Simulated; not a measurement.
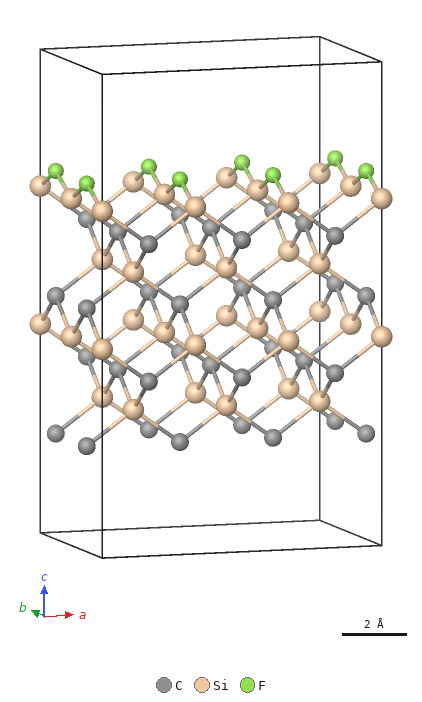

*The input geometry (ball-and-stick view of the 3 × 2 repeat of the cell, with the vacuum cut short, seen slightly off an axis). An atom can appear more than once, as a periodic image.*

Near neighbours in the periodic cell (some may lie outside the picture): C has 2 Si at 1.89 Å; Si has 4 C at 1.88 to 1.89 Å; C has 4 Si at 1.88 to 1.90 Å; Si has 2 C at 1.90 Å and 2 F at 1.68 Å; F has 2 Si at 1.68 Å.

# Geometry relaxation, with input and output: Si$_{4}$C$_{4}$F (part 1 of 3)

Si$_{4}$C$_{4}$F (slab, 9 atoms in the cell), computed with DFT PBEsol, scalar-relativistic, plane waves, PAW, spin-polarised.

The structure derives from an entry of the Crystallography Open Database. The input holds or restrains some coordinates. Forces given for the steps count only the free coordinates. It belongs to a series of runs on one base structure; here: F put at a bridge Si-Si site. Figures and captions count atoms from 1; the log counts them from 0 in places.

Input
```yaml
crystal:
  lattice:
    - [3.0806203182, 0.0, 0.0]
    - [0.0, 3.0806203182, 0.0]
    - [0.0, 0.0, 26.6241463104]
  atoms:
    - { symbol: C, position: [0.0, 0.5, 0.3192590629] }
    - { symbol: Si, position: [0.5, 0.5, 0.3601679335] }
    - { symbol: C, position: [0.5, 0.0, 0.4010768042] }
    - { symbol: Si, position: [0.0, 0.0, 0.4419856749] }
    - { symbol: C, position: [0.0, 0.5, 0.4830872637] }
    - { symbol: Si, position: [0.5, 0.5, 0.5238468577] }
    - { symbol: C, position: [0.5, 0.0, 0.564552899] }
    - { symbol: Si, position: [0.0, 0.0, 0.6062020506] }
    - { symbol: F, position: [0.0, 0.5, 0.6317427757], spin: 1.0 }
basis:
  ecutwfc: 420
kpoints:
  mp_grid: { grid: [9, 9, 1] }
hamiltonian:
  xc: pbesol
scf:
  occupations: { method: gaussian, width: 0.05 }
output:
  forces: true
  eigenvalues: true
  populations: true
  write_density: true
  write_potential: true
  elf: true
  volumetric_format: npy
magnetization:
  spin_polarized: true
relax:
  adjacent_minimum: "off"
  f_tol: 0.03
  max_steps: 70
  constraints: [{ sites: [0, 1, 2, 3] }]
efield:
  axis: 3
  dipole_correction: true
  ramp_width: 0.04
```

Run on 2 threads of Intel Xeon (Granite Rapids), 32 GiB of memory available, shared host.

Launched with:
```bash
dft run input.yaml --threads 2 --pin off --max-ram 5120MiB --backend cpu --events-out ev --progress --plain --runs-dir out
```

What the program printed
```
Engine: dft, x86_64-unknown-linux-gnu
Pseudopotentials: kind: paw
Pseudopotential: C, paw, valence charge 4, recommended cutoff 420 eV (normal), C.paw
Pseudopotential: Si, paw, valence charge 4, recommended cutoff 420 eV (normal), Si.paw
Pseudopotential: F, paw, valence charge 7, recommended cutoff 420 eV (normal), F.paw
Functional definition: PBEsol
  exchange = pbesol_x
  correlation = pbesol_c
Crystal: 9 atoms, lattice volume = 252.669 Å³
Basis set: ecut = 420 eV, 4985 PW (Γ), exchange–correlation on 48×48×360 points (8 copies of the dense FFT grid, shifted against one another)
Bands: 29, of which v1, the nominal top of the filled ones, is band 20 counted from 1 (19 counted from 0)
Symmetry: 4 space group operations
k-points: 25 of 81
Non-local potential: C, projectors of the file, l = 0: 2, l = 1: 2, l = 2: 1
Non-local potential: Si, projectors of the file, l = 0: 2, l = 1: 2, l = 2: 2
Non-local potential: F, projectors of the file, l = 0: 2, l = 1: 2, l = 2: 1
PAW form: soft (Blöchl's): semilocal exchange-correlation on the pseudo side does not see the compensation charge
PAW frozen core: C, regenerated for the run's functional, and the local potential with it (the file was generated under x = pbe(κ = 0.804, μ = 0.2195149727645171), c = pbe(β = 0.06672455060314922))
PAW frozen core: Si, regenerated for the run's functional, and the local potential with it (the file was generated under x = pbe(κ = 0.804, μ = 0.2195149727645171), c = pbe(β = 0.06672455060314922))
PAW frozen core: F, regenerated for the run's functional, and the local potential with it (the file was generated under x = pbe(κ = 0.804, μ = 0.2195149727645171), c = pbe(β = 0.06672455060314922))
PAW one-centre angular grid: C, 110 points (default); XC on 64 Gauss nodes
PAW one-centre angular grid: Si, 110 points (default); XC on 64 Gauss nodes
PAW one-centre angular grid: F, 110 points (default); XC on 64 Gauss nodes
Initial density: superposition of atomic densities (neutral atoms: chi_scale 0, normalization atom)
Starting moments: Σ|m| = 1 μB on 1 of 9 sites
Initial wavefunctions: pseudopotential atomic-orbital guess
Functional: x = pbesol(κ = 0.804, μ = 0.12345679012345678), c = pbesol(β = 0.046)
SCF iter   1: F=—  HF=-4277.928578 eV  |F-HF|=—  |Δ(HF+E_count)|=         —  Δρ=4.91e-2 (↑4.67e-2 ↓4.91e-2)  dr2=6.58e1  dr2_m=1.06e0  M=0.000 μB ∫|m|=0.180 μB  β_m=0.30  ethr=3.10e-3  p=0.000 e·Å  D=7.56e-7 V/Å  ΔV_dip=-0.00 eV  dr2_dipole=2.27e1  V_vac-E_F(+/−)=8.00/8.00 eV  ⟨swp⟩=10.0  Hψ=9804  notcnv=0  defer=21
efield: sawtooth ramp at fractional position 0.9555 (placed from the atoms, in the widest stretch of the axis that holds none; the zero of the levels goes with the place), width 0.0400; the density the first Hamiltonian is built on has a dipole p = 0.000 e·Å; the dipole correction subtracts the counter field D = 7.56e-7 V/Å, which shifts the + side's vacuum level by -0.00 eV against the − side's; the planar-averaged density in the ramp window peaks in size at 8.0e-7 e/Å³
preconditioner: auto → none  [insulator: Δε(μ)=0.095 eV  Ē_g=12.482 eV  σ=0.050 eV  W_gap=0.62  n_scr=16 (ndim 8)  ℏωp=14.2 eV  f_vac=0.567  D(μ)=1.18/eV (n_scr^D=6)  ε∞_Penn≈2.3]
SCF iter   2: F=—  HF=-4586.497451 eV  |F-HF|=—  |Δ(HF+E_count)|=    3.09e2  Δρ=1.33e-1 (↑1.25e-1 ↓1.33e-1)  dr2=1.06e4  dr2_m=6.20e-1  M=0.137 μB ∫|m|=0.156 μB  β_m=0.30  ethr=3.10e-3  p=2.387 e·Å  D=1.71e0 V/Å  ΔV_dip=-45.52 eV  dr2_dipole=9.20e3  V_vac-E_F(+/−)=-9.30/36.22 eV  ⟨swp⟩=28.9  Hψ=31672  notcnv=0  defer=231  κ⁻¹=1.0e0(r=1)
preconditioner: auto → LDOS  [metal: Δε(μ)=0.015 eV  Ē_g=10.466 eV  σ=0.050 eV  W_gap=0.17  n_scr=16 (ndim 8)  ℏωp=13.0 eV  f_vac=0.571  D(μ)=6.24/eV (n_scr^D=36)]
spin=Collinear: LDOS preconditioning applied to the charge; magnetization (m = ρ↑ − ρ↓) channel mixes plain (no charge-response kernel on spin).
SCF iter   3: F=—  HF=-4276.277291 eV  |F-HF|=—  |Δ(HF+E_count)|=    3.10e2  Δρ=4.26e-2 (↑3.90e-2 ↓4.26e-2)  dr2=1.61e2  dr2_m=2.58e-1  M=0.079 μB ∫|m|=0.128 μB  β_m=0.30  ethr=3.10e-3  p=0.328 e·Å  D=2.35e-1 V/Å  ΔV_dip=-6.26 eV  dr2_dipole=5.48e1  V_vac-E_F(+/−)=3.48/9.74 eV  ⟨swp⟩=15.0  Hψ=15205  notcnv=0  defer=207  κ⁻¹=2.6e-3(r=2)
SCF iter   4: F=—  HF=-4271.829893 eV  |F-HF|=—  |Δ(HF+E_count)|=    4.45e0  Δρ=2.54e-2 (↑2.49e-2 ↓2.54e-2)  dr2=3.23e1  dr2_m=1.48e-1  M=0.000 μB ∫|m|=0.075 μB  β_m=0.30  ethr=3.10e-3  p=-0.128 e·Å  D=-9.17e-2 V/Å  ΔV_dip=2.44 eV  dr2_dipole=1.36e1  V_vac-E_F(+/−)=10.48/8.08 eV  ⟨swp⟩=8.8  Hψ=5184  notcnv=0  defer=175  κ⁻¹=3.9e-5(r=3)
SCF iter   5: F=—  HF=-4272.371470 eV  |F-HF|=—  |Δ(HF+E_count)|=   5.42e-1  Δρ=2.78e-2 (↑2.49e-2 ↓2.78e-2)  dr2=1.18e2  dr2_m=8.07e-2  M=0.019 μB ∫|m|=0.062 μB  β_m=0.30  ethr=3.10e-3  p=-0.410 e·Å  D=-2.93e-1 V/Å  ΔV_dip=7.81 eV  dr2_dipole=4.20e1  V_vac-E_F(+/−)=16.62/8.93 eV  ⟨swp⟩=9.3  Hψ=5258  notcnv=0  defer=184  κ⁻¹=2.5e-5(r=4)
SCF iter   6: F=—  HF=-4270.372663 eV  |F-HF|=—  |Δ(HF+E_count)|=    2.00e0  Δρ=1.51e-2 (↑1.31e-2 ↓1.51e-2)  dr2=2.20e1  dr2_m=4.25e-2  M=0.020 μB ∫|m|=0.049 μB  β_m=0.30  ethr=3.10e-3  p=-0.459 e·Å  D=-3.29e-1 V/Å  ΔV_dip=8.76 eV  dr2_dipole=5.39e0  V_vac-E_F(+/−)=17.00/8.35 eV  ⟨swp⟩=5.6  Hψ=3194  notcnv=0  defer=155  κ⁻¹=1.7e-6(r=5)
SCF iter   7: F=—  HF=-4270.085026 eV  |F-HF|=—  |Δ(HF+E_count)|=   2.88e-1  Δρ=1.08e-2 (↑9.32e-3 ↓1.08e-2)  dr2=1.00e1  dr2_m=2.27e-2  M=0.032 μB ∫|m|=0.052 μB  β_m=0.40  ethr=3.10e-3  p=-0.411 e·Å  D=-2.94e-1 V/Å  ΔV_dip=7.83 eV  dr2_dipole=1.59e0  V_vac-E_F(+/−)=15.96/8.24 eV  ⟨swp⟩=1.8  Hψ=1969  notcnv=0  defer=144
Mixer restart at iter 7: flushing history
spin-set hold released at iteration 7 (site moments contracting): the magnetisation degrees of freedom join the quasi-Newton model from the next iteration; the mixer history was flushed
SCF iter   8: F=—  HF=-4269.632745 eV  |F-HF|=—  |Δ(HF+E_count)|=   4.52e-1  Δρ=8.85e-3 (↑7.73e-3 ↓8.85e-3)  dr2=7.21e0  dr2_m=1.00e-2  M=0.035 μB ∫|m|=0.053 μB  β_m=0.65  ethr=3.10e-3  p=-0.213 e·Å  D=-1.53e-1 V/Å  ΔV_dip=4.06 eV  dr2_dipole=1.39e0  V_vac-E_F(+/−)=12.16/8.17 eV  ⟨swp⟩=2.7  Hψ=1608  notcnv=0  defer=143
density mixer auto → msr1: a metal under ldos (density of states about μ 1.01 of a free-electron gas's, 16 screened modes)
SCF iter   9: F=—  HF=-4269.135525 eV  |F-HF|=—  |Δ(HF+E_count)|=   4.97e-1  Δρ=4.88e-3 (↑3.95e-3 ↓4.88e-3)  dr2=1.47e0  dr2_m=2.20e-3  M=0.086 μB ∫|m|=0.093 μB  β_m=0.82  ethr=3.10e-3  p=0.368 e·Å  D=2.63e-1 V/Å  ΔV_dip=-7.01 eV  dr2_dipole=8.12e-1  V_vac-E_F(+/−)=0.86/7.86 eV  ⟨swp⟩=8.8  Hψ=5296  notcnv=0  defer=174
SCF iter  10: F=—  HF=-4269.067584 eV  |F-HF|=—  |Δ(HF+E_count)|=   6.79e-2  Δρ=2.53e-3 (↑2.20e-3 ↓2.53e-3)  dr2=3.61e-1  dr2_m=2.66e-3  M=0.209 μB ∫|m|=0.214 μB  β_m=0.76  ethr=3.10e-3  p=0.216 e·Å  D=1.55e-1 V/Å  ΔV_dip=-4.12 eV  dr2_dipole=8.06e-2  V_vac-E_F(+/−)=3.51/7.62 eV  ⟨swp⟩=5.9  Hψ=3181  notcnv=0  defer=147
SCF iter  11: F=—  HF=-4269.047812 eV  |F-HF|=—  |Δ(HF+E_count)|=   1.98e-2  Δρ=2.62e-3 (↑1.22e-3 ↓2.62e-3)  dr2=8.10e-2  dr2_m=5.81e-3  M=0.300 μB ∫|m|=0.306 μB  β_m=0.88  ethr=9.26e-4  p=0.215 e·Å  D=1.54e-1 V/Å  ΔV_dip=-4.10 eV  dr2_dipole=2.14e-3  V_vac-E_F(+/−)=3.48/7.58 eV  ⟨swp⟩=3.9  Hψ=1921  notcnv=0  defer=154
SCF iter  12: F=—  HF=-4269.073862 eV  |F-HF|=—  |Δ(HF+E_count)|=   2.61e-2  Δρ=3.74e-3 (↑1.95e-3 ↓3.74e-3)  dr2=9.32e-2  dr2_m=1.69e-2  M=0.599 μB ∫|m|=0.614 μB  β_m=0.47  ethr=2.08e-4  p=0.216 e·Å  D=1.55e-1 V/Å  ΔV_dip=-4.11 eV  dr2_dipole=4.51e-2  V_vac-E_F(+/−)=3.28/7.39 eV  ⟨swp⟩=5.1  Hψ=2714  notcnv=0  defer=170
SCF iter  13: F=—  HF=-4269.109215 eV  |F-HF|=—  |Δ(HF+E_count)|=   3.54e-2  Δρ=3.04e-3 (↑1.92e-3 ↓3.04e-3)  dr2=9.03e-2  dr2_m=1.30e-2  M=0.798 μB ∫|m|=0.821 μB  β_m=0.39  ethr=2.08e-4  p=0.211 e·Å  D=1.51e-1 V/Å  ΔV_dip=-4.02 eV  dr2_dipole=5.02e-2  V_vac-E_F(+/−)=3.11/7.14 eV  ⟨swp⟩=4.9  Hψ=2996  notcnv=0  defer=147
SCF iter  14: F=—  HF=-4269.111982 eV  |F-HF|=—  |Δ(HF+E_count)|=   2.77e-3  Δρ=2.10e-3 (↑2.10e-3 ↓1.41e-3)  dr2=9.83e-2  dr2_m=5.58e-3  M=0.811 μB ∫|m|=0.877 μB  β_m=0.63  ethr=2.08e-4  p=0.184 e·Å  D=1.32e-1 V/Å  ΔV_dip=-3.51 eV  dr2_dipole=4.99e-2  V_vac-E_F(+/−)=3.12/6.63 eV  ⟨swp⟩=4.9  Hψ=2951  notcnv=0  defer=149
SCF iter  15: F=—  HF=-4269.120468 eV  |F-HF|=—  |Δ(HF+E_count)|=   8.49e-3  Δρ=3.68e-4 (↑3.56e-4 ↓3.68e-4)  dr2=8.13e-4  dr2_m=1.84e-4  M=0.773 μB ∫|m|=0.820 μB  β_m=0.78  ethr=2.08e-4  p=0.187 e·Å  D=1.34e-1 V/Å  ΔV_dip=-3.56 eV  dr2_dipole=2.40e-7  V_vac-E_F(+/−)=3.25/6.80 eV  ⟨swp⟩=3.5  Hψ=2290  notcnv=0  defer=138
SCF iter  16: F=—  HF=-4269.120403 eV  |F-HF|=—  |Δ(HF+E_count)|=   6.50e-5  Δρ=4.32e-4 (↑4.32e-4 ↓3.55e-4)  dr2=5.65e-4  dr2_m=3.28e-4  M=0.783 μB ∫|m|=0.834 μB  β_m=0.78  ethr=2.08e-6  p=0.181 e·Å  D=1.29e-1 V/Å  ΔV_dip=-3.44 eV  dr2_dipole=2.30e-4  V_vac-E_F(+/−)=3.30/6.74 eV  ⟨swp⟩=4.0  Hψ=3552  notcnv=0  defer=127
SCF iter  17: F=—  HF=-4269.121012 eV  |F-HF|=—  |Δ(HF+E_count)|=   6.09e-4  Δρ=1.30e-4 (↑7.82e-5 ↓1.30e-4)  dr2=1.65e-3  dr2_m=3.74e-6  M=0.777 μB ∫|m|=0.824 μB  β_m=0.84  ethr=1.45e-6  p=0.182 e·Å  D=1.31e-1 V/Å  ΔV_dip=-3.48 eV  dr2_dipole=8.44e-4  V_vac-E_F(+/−)=3.30/6.78 eV  ⟨swp⟩=3.1  Hψ=2441  notcnv=0  defer=133
SCF iter  18: F=—  HF=-4269.120990 eV  |F-HF|=—  |Δ(HF+E_count)|=   2.15e-5  Δρ=7.01e-5 (↑7.01e-5 ↓5.68e-5)  dr2=2.78e-4  dr2_m=5.06e-6  M=0.781 μB ∫|m|=0.828 μB  β_m=0.74  ethr=1.45e-6  p=0.183 e·Å  D=1.31e-1 V/Å  ΔV_dip=-3.49 eV  dr2_dipole=1.36e-4  V_vac-E_F(+/−)=3.29/6.78 eV  ⟨swp⟩=1.8  Hψ=1474  notcnv=0  defer=128
SCF iter  19: F=—  HF=-4269.120997 eV  |F-HF|=—  |Δ(HF+E_count)|=   7.39e-6  Δρ=4.12e-5 (↑4.12e-5 ↓3.66e-5)  dr2=1.69e-6  dr2_m=3.34e-6  M=0.785 μB ∫|m|=0.831 μB  β_m=0.86  ethr=5.77e-8  p=0.183 e·Å  D=1.31e-1 V/Å  ΔV_dip=-3.49 eV  dr2_dipole=2.71e-7  V_vac-E_F(+/−)=3.29/6.78 eV  ⟨swp⟩=33.4  Hψ=23198  notcnv=0
SCF iter  20: F=—  HF=-4269.121005 eV  |F-HF|=—  |Δ(HF+E_count)|=   7.97e-6  Δρ=1.73e-5 (↑1.73e-5 ↓1.71e-5)  dr2=1.98e-6  dr2_m=5.99e-7  M=0.786 μB ∫|m|=0.833 μB  β_m=0.93  ethr=4.33e-9  p=0.183 e·Å  D=1.31e-1 V/Å  ΔV_dip=-3.49 eV  dr2_dipole=6.02e-7  V_vac-E_F(+/−)=3.29/6.77 eV  ⟨swp⟩=17.8  Hψ=14241  notcnv=0
SCF iter  21: F=-4269.121004 eV  HF=-4269.121008 eV  |F-HF|=4.04e-6  |Δ(HF+E_count)|=   3.08e-6  Δρ=1.16e-5 (↑6.62e-6 ↓1.16e-5)  dr2=3.12e-6  dr2_m=1.16e-7  M=0.788 μB ∫|m|=0.835 μB  ethr=4.33e-9  p=0.183 e·Å  D=1.31e-1 V/Å  ΔV_dip=-3.48 eV  dr2_dipole=1.51e-6  V_vac-E_F(+/−)=3.29/6.77 eV  ⟨swp⟩=16.0  Hψ=13586  notcnv=0
SCF 1 converged in 21 iterations: F = -4269.121004 eV  dr2 = 3.12e-6
  greatest PAW one-centre occupation: 0.942 electrons in one spin orbital (limit 2), on the F atom at site 8 (counted from 0), in its partial waves of l = 0
relax step   1: F+E_penalty+E_count = -4269.12100435 eV  Δ(F+E_penalty+E_count) = +0.000e0 eV  max|allowed force component| = 2.639e0 eV/Å  Δτ_max = 0.0000 Å  (21 SCF iters, dr2 threshold 2.25e-5 eV, accepted)
Initial density: handed on by an earlier stage of this run
Starting moments: Σ|m| = 1 μB on 1 of 9 sites; this step starts from the density that it was given
Initial wavefunctions: those handed on with the density
iter 1 solved again at ethr=1.13e-4 eV; its pass at ethr=3.10e-3 eV (dr2=4.39e-2 eV) is discarded
```

Time and hardware: the PBEsol relaxation behind this (9 atoms in its input) took 2.6 min on 2 threads of Intel Xeon 6975P-C (Granite Rapids). The machine was shared with other jobs. The program was a development build.
